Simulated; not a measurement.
**C12H12: one molecule under many settings**

Aim: run C12H12 under a spread of inputs, and see what each costs and gives.

The runs use an electronic-structure code, Gaussian basis; the settings change from run to run.

**1. The geometry**

An earlier PBE0-D4 in a triple-zeta def2 set relaxation fixed the geometry.

SMILES `Cc1cccc2cccc(C)c12`, 24 atoms, charge 0, spin multiplicity 1.

Atoms are counted from 1 here; the program's logs count them from 0.

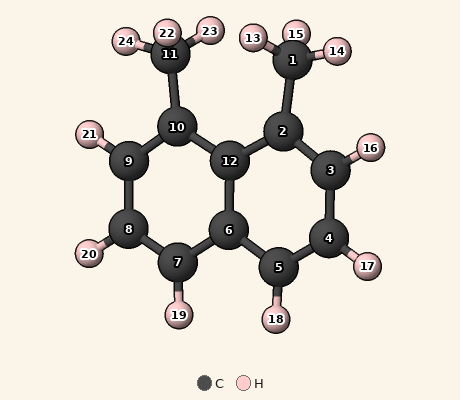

The structure; carbon dark grey, hydrogen pink; atoms are numbered from 1 in the order of the file.

**2. wPBEh/cc-pVTZ**

Set apart from the defaults: multiplicity 3, a grid of angular degree 11.

in.yaml reads:

```yaml
crystal:
  periodic: [false, false, false]
  atoms:
    - {symbol: C, position_ang: [0.151988, -2.033088, -1.501211]}
    - {symbol: C, position_ang: [-0.381846, -1.310544, -0.295958]}
    - {symbol: C, position_ang: [-1.259456, -2.018284, 0.492004]}
    - {symbol: C, position_ang: [-1.840628, -1.489185, 1.651693]}
    - {symbol: C, position_ang: [-1.529720, -0.218585, 2.027811]}
    - {symbol: C, position_ang: [-0.636035, 0.559811, 1.261950]}
    - {symbol: C, position_ang: [-0.347433, 1.870808, 1.696825]}
    - {symbol: C, position_ang: [0.507493, 2.662563, 0.993422]}
    - {symbol: C, position_ang: [1.098648, 2.159824, -0.172927]}
    - {symbol: C, position_ang: [0.857680, 0.891733, -0.648170]}
    - {symbol: C, position_ang: [1.570845, 0.516702, -1.917198]}
    - {symbol: C, position_ang: [-0.036547, 0.032174, 0.072552]}
    - {symbol: H, position_ang: [1.236655, -2.146223, -1.473423]}
    - {symbol: H, position_ang: [-0.278062, -3.034529, -1.539164]}
    - {symbol: H, position_ang: [-0.102331, -1.534168, -2.437024]}
    - {symbol: H, position_ang: [-1.510288, -3.032331, 0.199442]}
    - {symbol: H, position_ang: [-2.526694, -2.091267, 2.236157]}
    - {symbol: H, position_ang: [-1.960379, 0.221576, 2.920669]}
    - {symbol: H, position_ang: [-0.823566, 2.228781, 2.603222]}
    - {symbol: H, position_ang: [0.732842, 3.670166, 1.323180]}
    - {symbol: H, position_ang: [1.777456, 2.797183, -0.729518]}
    - {symbol: H, position_ang: [2.232535, -0.340764, -1.789671]}
    - {symbol: H, position_ang: [0.881545, 0.281840, -2.729466]}
    - {symbol: H, position_ang: [2.185318, 1.355818, -2.245185]}
basis:
  gaussian: {orbitals: cc-pVTZ, final_grid: {core_spheres: 5, valence_spheres: 4, degree: 11}}
magnetization: {spin_polarized: true, initial_magnetization: 2}
hamiltonian: {xc: {name: wPBEh}}
output: {forces: true}
```

On the command line:

```
$ dft run in.yaml --threads 4 --pin off --events-out ev --progress --plain --max-ram 66560MiB --backend cuda --devices 0, --max-vram 37GiB
```

The log of the run (excerpt; [...] marks lines left out):

```text
Functional definition: wPBEh
  name "wPBEh"
  cite "Heyd, Scuseria & Ernzerhof, J. Chem. Phys. 118, 8207 (2003) doi:10.1063/1.1564060"
  cite "Krukau, Vydrov, Izmaylov & Scuseria, J. Chem. Phys. 125, 224106 (2006) doi:10.1063/1.2404663"
  cite "Heyd & Scuseria, J. Chem. Phys. 120, 7274 (2004) doi:10.1063/1.1668634"
  cite "Ernzerhof & Perdew, J. Chem. Phys. 109, 3313 (1998) doi:10.1063/1.476928"
  cite "Perdew, Burke & Ernzerhof, Phys. Rev. Lett. 77, 3865 (1996) doi:10.1103/PhysRevLett.77.3865"
  parent pbe
[...]
2796 factors; their error is unknown
175 factors; integrals over basis functions are off by at most 2.4e-7 eV
[...]
mean field -12626.92351157 eV, -464.0308802141 hartree, gradient 2.7e-5 eV, S^2 2.025702; 5 other end points of the search recorded, 0 dependent functions left out
[...]
reference -12626.92358967 eV, -464.0308830840 hartree; 43, 41 occupied and 485, 487 virtual orbitals, 2796 factors
Total energy: -12626.92358967 eV, -464.0308830840 hartree
Atom 0 at     0.151988    -2.033088    -1.501211 Å, force     0.034781     0.006340    -0.027270 eV/Å
Atom 1 at    -0.381846    -1.310544    -0.295958 Å, force     1.656912     1.461632    -1.402590 eV/Å
Atom 2 at    -1.259456    -2.018284     0.492004 Å, force    -2.498152    -0.639731     3.120833 eV/Å
Atom 3 at    -1.840628    -1.489185     1.651693 Å, force     0.119574    -3.150586    -2.180242 eV/Å
[...]
Atom 8 at     1.098648     2.159824    -0.172927 Å, force    -0.347863     3.144705     2.525741 eV/Å
Atom 9 at     0.857680     0.891733    -0.648170 Å, force    -0.552586    -2.433661    -0.788265 eV/Å
Atom 10 at     1.570845     0.516702    -1.917198 Å, force    -0.005559    -0.032002    -0.030570 eV/Å
Atom 11 at    -0.036547     0.032174     0.072552 Å, force     0.158347    -0.139510    -0.315146 eV/Å
Atom 12 at     1.236655    -2.146223    -1.473423 Å, force    -0.016975    -0.040333    -0.016068 eV/Å
Atom 13 at    -0.278062    -3.034529    -1.539164 Å, force    -0.012764     0.020528     0.024892 eV/Å
Atom 14 at    -0.102331    -1.534168    -2.437024 Å, force    -0.012175    -0.038136    -0.004591 eV/Å
Atom 15 at    -1.510288    -3.032331     0.199442 Å, force    -0.051478    -0.024053     0.053658 eV/Å
Atom 16 at    -2.526694    -2.091267     2.236157 Å, force     0.011656    -0.014256    -0.025400 eV/Å
Atom 17 at    -1.960379     0.221576     2.920669 Å, force    -0.038732    -0.041301     0.026699 eV/Å
Atom 18 at    -0.823566     2.228781     2.603222 Å, force     0.019341     0.058370     0.011781 eV/Å
Atom 19 at     0.732842     3.670166     1.323180 Å, force     0.014405    -0.008685    -0.026481 eV/Å
Atom 20 at     1.777456     2.797183    -0.729518 Å, force     0.003564     0.066226     0.041354 eV/Å
Atom 21 at     2.232535    -0.340764    -1.789671 Å, force     0.022862     0.028711    -0.016608 eV/Å
Atom 22 at     0.881545     0.281840    -2.729466 Å, force     0.034627     0.024806    -0.018937 eV/Å
Atom 23 at     2.185318     1.355818    -2.245185 Å, force    -0.015340     0.004193     0.030835 eV/Å
Dipole moment:     0.067612    -0.059506    -0.134138 e Å
```

It took 24 s on 1 × H100 (card shared with other runs) with 4 threads of AMD EPYC 7R13, shared host; peak host memory 1.3 GiB.

Largest force 4.048 eV/Å, dipole 0.78 D, ⟨S²⟩ 2.026.

**3. BLYP/def2-SVP**

Set apart from the defaults: multiplicity 3, atoms shaken by 0.15 Å, the search for lower states set to off.

in.yaml reads:

```yaml
crystal:
  periodic: [false, false, false]
  atoms:
    - {symbol: C, position_ang: [0.203979, -1.944076, -1.708267]}
    - {symbol: C, position_ang: [-0.229173, -1.677111, 0.002465]}
    - {symbol: C, position_ang: [-1.264682, -2.051852, 0.689105]}
    - {symbol: C, position_ang: [-1.638982, -1.576914, 1.582273]}
    - {symbol: C, position_ang: [-1.788507, -0.179145, 1.993457]}
    - {symbol: C, position_ang: [-0.475653, 0.466563, 1.126175]}
    - {symbol: C, position_ang: [-0.425432, 1.914794, 1.612259]}
    - {symbol: C, position_ang: [0.472814, 2.871054, 0.967122]}
    - {symbol: C, position_ang: [0.939668, 1.914509, -0.100419]}
    - {symbol: C, position_ang: [0.728127, 0.829836, -0.537456]}
    - {symbol: C, position_ang: [1.451005, 0.753989, -2.040607]}
    - {symbol: C, position_ang: [0.000879, 0.140166, 0.013992]}
    - {symbol: H, position_ang: [1.288709, -2.032894, -1.354880]}
    - {symbol: H, position_ang: [-0.394213, -2.767168, -1.619434]}
    - {symbol: H, position_ang: [-0.236559, -1.620684, -2.405166]}
    - {symbol: H, position_ang: [-1.551712, -3.201624, 0.350027]}
    - {symbol: H, position_ang: [-2.783055, -1.981079, 2.375235]}
    - {symbol: H, position_ang: [-1.942289, 0.288974, 3.070397]}
    - {symbol: H, position_ang: [-0.920526, 2.125227, 2.489085]}
    - {symbol: H, position_ang: [1.143261, 3.505807, 1.260387]}
    - {symbol: H, position_ang: [1.849456, 2.751995, -0.689292]}
    - {symbol: H, position_ang: [2.048306, -0.334999, -1.676524]}
    - {symbol: H, position_ang: [0.989548, 0.185215, -2.764540]}
    - {symbol: H, position_ang: [2.284261, 1.349982, -2.181352]}
basis:
  gaussian: {orbitals: def2-SVP}
magnetization: {spin_polarized: true, initial_magnetization: 2}
hamiltonian: {xc: {name: BLYP}}
scf: {lower_state_search: off}
```

On the command line:

```
$ dft run in.yaml --threads 4 --pin off --events-out ev --progress --plain --max-ram 66560MiB --backend cpu
```

The log of the run (excerpt; [...] marks lines left out):

```text
Functional definition: BLYP
  name "BLYP"
  cite "Becke, Phys. Rev. A 38, 3098 (1988) doi:10.1103/PhysRevA.38.3098"
  cite "Lee, Yang & Parr, Phys. Rev. B 37, 785 (1988) doi:10.1103/PhysRevB.37.785"
[...]
2592 factors; their error is unknown
[...]
mean field -12599.02461076 eV, -463.0056145197 hartree, gradient 7.8e-6 eV, S^2 2.008718; 0 other end points of the search recorded, 0 dependent functions left out
reference -12599.02504598 eV, -463.0056305140 hartree; 43, 41 occupied and 185, 187 virtual orbitals, 2592 factors
Total energy: -12599.02504598 eV, -463.0056305140 hartree
Checks for a lower state left out: stability, starts, cluster_reference, orbital_swaps, neighbouring_geometries, increment
```

It took 4 s on 4 threads of AMD EPYC 7R13, shared host.

⟨S²⟩ 2.009.

**4. LC-wPBE/cc-pVTZ-DK**

Options: atoms shaken by 0.03 Å.

in.yaml reads:

```yaml
crystal:
  periodic: [false, false, false]
  atoms:
    - {symbol: C, position_ang: [0.128069, -2.023470, -1.510480]}
    - {symbol: C, position_ang: [-0.358249, -1.310841, -0.255673]}
    - {symbol: C, position_ang: [-1.303090, -1.980212, 0.485879]}
    - {symbol: C, position_ang: [-1.868575, -1.475979, 1.651974]}
    - {symbol: C, position_ang: [-1.549946, -0.206108, 2.032363]}
    - {symbol: C, position_ang: [-0.667983, 0.577537, 1.280229]}
    - {symbol: C, position_ang: [-0.359192, 1.852627, 1.736581]}
    - {symbol: C, position_ang: [0.463682, 2.666540, 0.996684]}
    - {symbol: C, position_ang: [1.072024, 2.136951, -0.165113]}
    - {symbol: C, position_ang: [0.864563, 0.884871, -0.591615]}
    - {symbol: C, position_ang: [1.564905, 0.548750, -1.921647]}
    - {symbol: C, position_ang: [-0.067791, 0.055188, 0.084054]}
    - {symbol: H, position_ang: [1.234559, -2.101081, -1.485624]}
    - {symbol: H, position_ang: [-0.274925, -3.000795, -1.546584]}
    - {symbol: H, position_ang: [-0.155317, -1.524871, -2.398326]}
    - {symbol: H, position_ang: [-1.478683, -2.995048, 0.215673]}
    - {symbol: H, position_ang: [-2.503778, -2.054469, 2.257147]}
    - {symbol: H, position_ang: [-1.981400, 0.264345, 2.925571]}
    - {symbol: H, position_ang: [-0.850500, 2.247604, 2.672968]}
    - {symbol: H, position_ang: [0.711666, 3.709183, 1.334551]}
    - {symbol: H, position_ang: [1.791688, 2.773553, -0.699305]}
    - {symbol: H, position_ang: [2.283957, -0.327252, -1.793724]}
    - {symbol: H, position_ang: [0.859227, 0.304106, -2.726286]}
    - {symbol: H, position_ang: [2.127046, 1.351937, -2.215993]}
basis:
  gaussian: {orbitals: cc-pVTZ-DK}
hamiltonian: {xc: {name: LC-wPBE}}
output: {forces: true}
```

On the command line:

```
$ dft run in.yaml --threads 4 --pin off --events-out ev --progress --plain --max-ram 66560MiB --backend cuda --devices 0, --max-vram 37GiB
```

The log of the run (excerpt; [...] marks lines left out):

```text
Functional definition: LC-wPBE
  name "LC-wPBE"
  cite "Vydrov & Scuseria, J. Chem. Phys. 125, 234109 (2006) doi:10.1063/1.2409292"
  cite "Heyd & Scuseria, J. Chem. Phys. 120, 7274 (2004) doi:10.1063/1.1668634"
  cite "Ernzerhof & Perdew, J. Chem. Phys. 109, 3313 (1998) doi:10.1063/1.476928"
  cite "Perdew, Burke & Ernzerhof, Phys. Rev. Lett. 77, 3865 (1996) doi:10.1103/PhysRevLett.77.3865"
  parent pbe
[...]
2700 factors; their error is unknown
864 factors; integrals over basis functions are off by at most 2.1e-5 eV
[...]
mean field -12639.26220296 eV, -464.4843187591 hartree, gradient 6.2e-5 eV, S^2 0.000000; 0 other end points of the search recorded, 0 dependent functions left out
[...]
reference -12639.26220297 eV, -464.4843187594 hartree; 42, 42 occupied and 486, 486 virtual orbitals, 2700 factors
Total energy: -12639.26220297 eV, -464.4843187594 hartree
Relativity: scalar
[...]
Atom 14 at    -0.155317    -1.524871    -2.398326 Å, force    -0.270507     0.604439    -0.904269 eV/Å
Atom 15 at    -1.478683    -2.995048     0.215673 Å, force    -0.403645    -0.648148    -0.199469 eV/Å
Atom 16 at    -2.503778    -2.054469     2.257147 Å, force    -0.835536    -0.756062     0.532223 eV/Å
Atom 17 at    -1.981400     0.264345     2.925571 Å, force     0.159975    -0.403315    -0.296928 eV/Å
Atom 18 at    -0.850500     2.247604     2.672968 Å, force     0.634789    -0.585512    -1.136214 eV/Å
Atom 19 at     0.711666     3.709183     1.334551 Å, force    -0.346898    -1.216114    -0.409303 eV/Å
Atom 20 at     1.791688     2.773553    -0.699305 Å, force    -0.448163    -0.260974     0.175400 eV/Å
Atom 21 at     2.283957    -0.327252    -1.793724 Å, force    -0.996067     1.121220    -0.281056 eV/Å
Atom 22 at     0.859227     0.304106    -2.726286 Å, force     0.214962     0.039767     0.325014 eV/Å
Atom 23 at     2.127046     1.351937    -2.215993 Å, force     1.380062     2.091457    -0.740537 eV/Å
Dipole moment:     0.058399    -0.041264    -0.110008 e Å
```

Wall time 9.5 s (1 × H100 (card shared with other runs) with 4 threads of AMD EPYC 7R13, shared host); peak host memory 1.2 GiB.

Largest force 3.793 eV/Å, dipole 0.63 D.

**5. PBE-QIDH/def2-mTZVP**

Options: charge +1, multiplicity 2.

in.yaml reads:

```yaml
crystal:
  periodic: [false, false, false]
  atoms:
    - {symbol: C, position_ang: [0.151988, -2.033088, -1.501211]}
    - {symbol: C, position_ang: [-0.381846, -1.310544, -0.295958]}
    - {symbol: C, position_ang: [-1.259456, -2.018284, 0.492004]}
    - {symbol: C, position_ang: [-1.840628, -1.489185, 1.651693]}
    - {symbol: C, position_ang: [-1.529720, -0.218585, 2.027811]}
    - {symbol: C, position_ang: [-0.636035, 0.559811, 1.261950]}
    - {symbol: C, position_ang: [-0.347433, 1.870808, 1.696825]}
    - {symbol: C, position_ang: [0.507493, 2.662563, 0.993422]}
    - {symbol: C, position_ang: [1.098648, 2.159824, -0.172927]}
    - {symbol: C, position_ang: [0.857680, 0.891733, -0.648170]}
    - {symbol: C, position_ang: [1.570845, 0.516702, -1.917198]}
    - {symbol: C, position_ang: [-0.036547, 0.032174, 0.072552]}
    - {symbol: H, position_ang: [1.236655, -2.146223, -1.473423]}
    - {symbol: H, position_ang: [-0.278062, -3.034529, -1.539164]}
    - {symbol: H, position_ang: [-0.102331, -1.534168, -2.437024]}
    - {symbol: H, position_ang: [-1.510288, -3.032331, 0.199442]}
    - {symbol: H, position_ang: [-2.526694, -2.091267, 2.236157]}
    - {symbol: H, position_ang: [-1.960379, 0.221576, 2.920669]}
    - {symbol: H, position_ang: [-0.823566, 2.228781, 2.603222]}
    - {symbol: H, position_ang: [0.732842, 3.670166, 1.323180]}
    - {symbol: H, position_ang: [1.777456, 2.797183, -0.729518]}
    - {symbol: H, position_ang: [2.232535, -0.340764, -1.789671]}
    - {symbol: H, position_ang: [0.881545, 0.281840, -2.729466]}
    - {symbol: H, position_ang: [2.185318, 1.355818, -2.245185]}
basis:
  gaussian: {orbitals: def2-mTZVP}
total_charge: 1
magnetization: {spin_polarized: true, initial_magnetization: 1}
hamiltonian: {xc: {name: PBE-QIDH}}
output: {forces: true}
```

On the command line:

```
$ dft run in.yaml --threads 4 --pin off --events-out ev --progress --plain --max-ram 66560MiB --backend cpu
```

The log of the run (excerpt; [...] marks lines left out):

```text
Functional definition: PBE-QIDH
  name "PBE-QIDH"
  cite "Brémond, Sancho-García, Pérez-Jiménez & Adamo, J. Chem. Phys. 141, 031101 (2014) doi:10.1063/1.4890314"
  cite "Perdew, Burke & Ernzerhof, Phys. Rev. Lett. 77, 3865 (1996) doi:10.1103/PhysRevLett.77.3865"
[...]
2535 factors; integrals over basis functions are off by at most 1.1e-3 eV
[...]
mean field -12599.03855810 eV, -463.0061270750 hartree, gradient 5.5e-6 eV, S^2 0.810456; 6 other end points of the search recorded, 0 dependent functions left out
12 core orbitals not correlated: weight in the atoms' cores, before any rotation towards them, 1.000 or more for the frozen orbitals, at most 0.000 for the correlated occupied ones
reference -12599.03857496 eV, -463.0061276947 hartree; 30, 29 occupied and 222, 223 virtual orbitals, 2535 factors
second order -48.09192812 eV of doubles, -0.00000000 eV of singles
[...]
Atom 14 at    -0.102331    -1.534168    -2.437024 Å, force     0.024487    -0.007071     0.173475 eV/Å
Atom 15 at    -1.510288    -3.032331     0.199442 Å, force     0.006571     0.178151     0.099846 eV/Å
Atom 16 at    -2.526694    -2.091267     2.236157 Å, force     0.115165     0.084973    -0.107812 eV/Å
Atom 17 at    -1.960379     0.221576     2.920669 Å, force     0.029387    -0.092587    -0.102348 eV/Å
Atom 18 at    -0.823566     2.228781     2.603222 Å, force     0.080400    -0.004100    -0.115862 eV/Å
Atom 19 at     0.732842     3.670166     1.323180 Å, force    -0.026103    -0.163331    -0.068858 eV/Å
Atom 20 at     1.777456     2.797183    -0.729518 Å, force    -0.128649    -0.070737     0.142104 eV/Å
Atom 21 at     2.232535    -0.340764    -1.789671 Å, force    -0.134262     0.103671     0.044326 eV/Å
Atom 22 at     0.881545     0.281840    -2.729466 Å, force     0.050066     0.026283     0.160679 eV/Å
Atom 23 at     2.185318     1.355818    -2.245185 Å, force    -0.113916    -0.191180     0.038164 eV/Å
Dipole moment:    -0.058656     0.051630     0.116402 e Å
```

It took 100 s on 4 threads of AMD EPYC 7R13, shared host; peak memory 1.9 GiB.

Largest force 1.924 eV/Å, ⟨S²⟩ 0.810.

**6. revPBE0/STO-3G**

Set apart from the defaults: multiplicity 3, atoms shaken by 0.08 Å, relativity set to none.

in.yaml reads:

```yaml
crystal:
  periodic: [false, false, false]
  atoms:
    - {symbol: C, position_ang: [0.054424, -2.090447, -1.517401]}
    - {symbol: C, position_ang: [-0.388829, -1.314939, -0.286327]}
    - {symbol: C, position_ang: [-1.298313, -2.046073, 0.467610]}
    - {symbol: C, position_ang: [-1.755092, -1.406748, 1.555276]}
    - {symbol: C, position_ang: [-1.600436, -0.299446, 2.099023]}
    - {symbol: C, position_ang: [-0.596758, 0.657457, 1.262874]}
    - {symbol: C, position_ang: [-0.345580, 1.800694, 1.748505]}
    - {symbol: C, position_ang: [0.529384, 2.623048, 1.004403]}
    - {symbol: C, position_ang: [1.171310, 2.115539, -0.309132]}
    - {symbol: C, position_ang: [0.824256, 0.878950, -0.577014]}
    - {symbol: C, position_ang: [1.569814, 0.576995, -1.875082]}
    - {symbol: C, position_ang: [-0.070418, -0.024142, 0.057515]}
    - {symbol: H, position_ang: [1.101626, -2.227486, -1.497359]}
    - {symbol: H, position_ang: [-0.262774, -2.995598, -1.545822]}
    - {symbol: H, position_ang: [-0.110836, -1.507488, -2.311617]}
    - {symbol: H, position_ang: [-1.621172, -2.742841, 0.292431]}
    - {symbol: H, position_ang: [-2.607865, -2.147178, 2.129029]}
    - {symbol: H, position_ang: [-2.017014, 0.266078, 2.849586]}
    - {symbol: H, position_ang: [-0.868988, 2.208436, 2.681825]}
    - {symbol: H, position_ang: [0.650030, 3.766995, 1.335812]}
    - {symbol: H, position_ang: [1.807067, 2.859205, -0.632611]}
    - {symbol: H, position_ang: [2.230558, -0.388940, -1.880178]}
    - {symbol: H, position_ang: [0.792571, 0.198756, -2.693378]}
    - {symbol: H, position_ang: [2.144907, 1.391118, -2.096718]}
basis:
  gaussian: {orbitals: STO-3G}
magnetization: {spin_polarized: true, initial_magnetization: 2}
hamiltonian: {xc: {name: revPBE0}, pseudopotentials: {relativity: none}}
```

Same command.

The log of the run (excerpt; [...] marks lines left out):

```text
Functional definition: revPBE0
  name "revPBE0"
  cite "Zhang & Yang, Phys. Rev. Lett. 80, 890 (1998) doi:10.1103/PhysRevLett.80.890"
  cite "Adamo & Barone, J. Chem. Phys. 110, 6158 (1999) doi:10.1063/1.478522"
  cite "Perdew, Burke & Ernzerhof, Phys. Rev. Lett. 77, 3865 (1996) doi:10.1103/PhysRevLett.77.3865"
[...]
1025 factors; integrals over basis functions are off by at most 3.6e-5 eV
[...]
mean field -12470.57241656 eV, -458.2850834510 hartree, gradient 4.7e-5 eV, S^2 2.043835; 2 other end points of the search recorded, 0 dependent functions left out
reference -12470.57244813 eV, -458.2850846111 hartree; 43, 41 occupied and 29, 31 virtual orbitals, 1025 factors
Total energy: -12470.57244813 eV, -458.2850846111 hartree
```

It took 3.6 s on 4 threads of AMD EPYC 7R13, shared host.

⟨S²⟩ 2.044.

**7. r2SCANh/cc-pVTZ**

Options: unrestricted orbitals, atoms shaken by 0.08 Å, D3(BJ) with three-body dispersion, high accuracy.

in.yaml reads:

```yaml
crystal:
  periodic: [false, false, false]
  atoms:
    - {symbol: C, position_ang: [0.181077, -2.045396, -1.519844]}
    - {symbol: C, position_ang: [-0.326981, -1.212373, -0.334993]}
    - {symbol: C, position_ang: [-1.302931, -2.058719, 0.453534]}
    - {symbol: C, position_ang: [-1.900719, -1.553643, 1.680402]}
    - {symbol: C, position_ang: [-1.522696, -0.234238, 2.012490]}
    - {symbol: C, position_ang: [-0.594096, 0.631215, 1.328457]}
    - {symbol: C, position_ang: [-0.437150, 1.816791, 1.773454]}
    - {symbol: C, position_ang: [0.562414, 2.676475, 1.122639]}
    - {symbol: C, position_ang: [1.065115, 2.051133, -0.165148]}
    - {symbol: C, position_ang: [0.719644, 0.852788, -0.468304]}
    - {symbol: C, position_ang: [1.610501, 0.616610, -1.997534]}
    - {symbol: C, position_ang: [0.059608, -0.035727, 0.085176]}
    - {symbol: H, position_ang: [1.395964, -2.110306, -1.382972]}
    - {symbol: H, position_ang: [-0.234517, -3.062028, -1.524599]}
    - {symbol: H, position_ang: [-0.114806, -1.555656, -2.450592]}
    - {symbol: H, position_ang: [-1.494020, -2.942385, 0.257237]}
    - {symbol: H, position_ang: [-2.527113, -2.268661, 2.141888]}
    - {symbol: H, position_ang: [-1.943558, 0.245182, 2.888969]}
    - {symbol: H, position_ang: [-0.842500, 2.096296, 2.620412]}
    - {symbol: H, position_ang: [0.775547, 3.582727, 1.440967]}
    - {symbol: H, position_ang: [1.848721, 2.694372, -0.707205]}
    - {symbol: H, position_ang: [2.265939, -0.450888, -1.825568]}
    - {symbol: H, position_ang: [0.741303, 0.265781, -2.679015]}
    - {symbol: H, position_ang: [2.226634, 1.450793, -2.313771]}
basis:
  gaussian: {orbitals: cc-pVTZ}
magnetization: {spin_polarized: true, initial_magnetization: 0}
hamiltonian: {xc: {name: r2SCANh}, dispersion: d3bjatm}
accuracy: high
```

On the command line:

```
$ dft run in.yaml --threads 4 --pin off --events-out ev --progress --plain --max-ram 66560MiB --backend cuda --devices 0, --max-vram 37GiB
```

The log of the run (excerpt; [...] marks lines left out):

```text
Functional definition: r2SCANh
  name "r2SCANh"
  cite "Bursch, Neugebauer, Ehlert & Grimme, J. Chem. Phys. 156, 134105 (2022) doi:10.1063/5.0086040"
  cite "Furness, Kaplan, Ning, Perdew & Sun, J. Phys. Chem. Lett. 11, 8208 (2020) doi:10.1021/acs.jpclett.0c02405"
  cite "Furness, Kaplan, Ning, Perdew & Sun, J. Phys. Chem. Lett. 11, 9248 (2020) doi:10.1021/acs.jpclett.0c03077"
  parent r2scan
[...]
9733 factors; integrals over basis functions are off by at most 5.7e-8 eV
[...]
mean field -12629.82601860 eV, -464.1375453801 hartree, gradient 3.4e-8 eV, S^2 0.000000; 1 other end points of the search recorded, 0 dependent functions left out
reference -12629.82602195 eV, -464.1375455031 hartree; 42, 42 occupied and 486, 486 virtual orbitals, 9733 factors
Total energy: -12630.08344643 eV, -464.1470056784 hartree
```

Wall time 37 s (1 × H100 (card shared with other runs) with 4 threads of AMD EPYC 7R13, shared host); peak host memory 2.9 GiB.

⟨S²⟩ 0.000.

(Continued in part 2 of 2.)
